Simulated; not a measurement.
# Neighbours in Cu, shell by shell

Cu, cubic, space group Fm3̄m (No. 225), with a = 3.518 Å. This is the relaxed structure, by LDA.

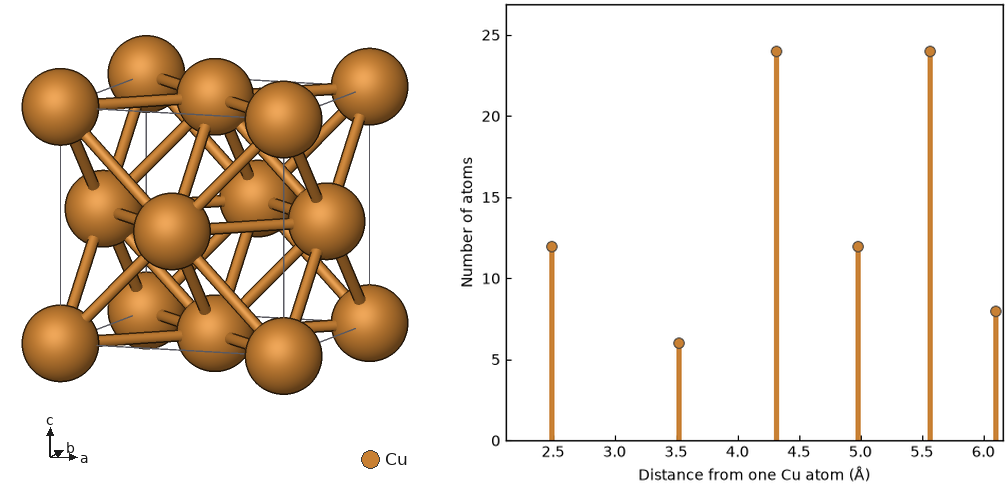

Counting outward from one Cu, the atoms come in shells: 12 Cu at 2.49 Å, 6 Cu at 3.52 Å, 24 Cu at 4.31 Å and 12 Cu at 4.98 Å. Twelve nearest neighbours, six at √2 and 24 at √3 times their distance mark a face-centred cubic lattice. These are the distances at which a pair distribution function of the crystal peaks.

```
distance (Å)  element  atoms
       2.488       Cu     12
       3.518       Cu      6
       4.309       Cu     24
       4.976       Cu     12
       5.563       Cu     24
       6.094       Cu      8
```

Cost of the run (cell relaxation, LDA, Cu, 1 atom, k-mesh 18×18×18, cutoff 420 eV): 10 s of wall time on 2 threads of Arm Neoverse V2, overloaded host.
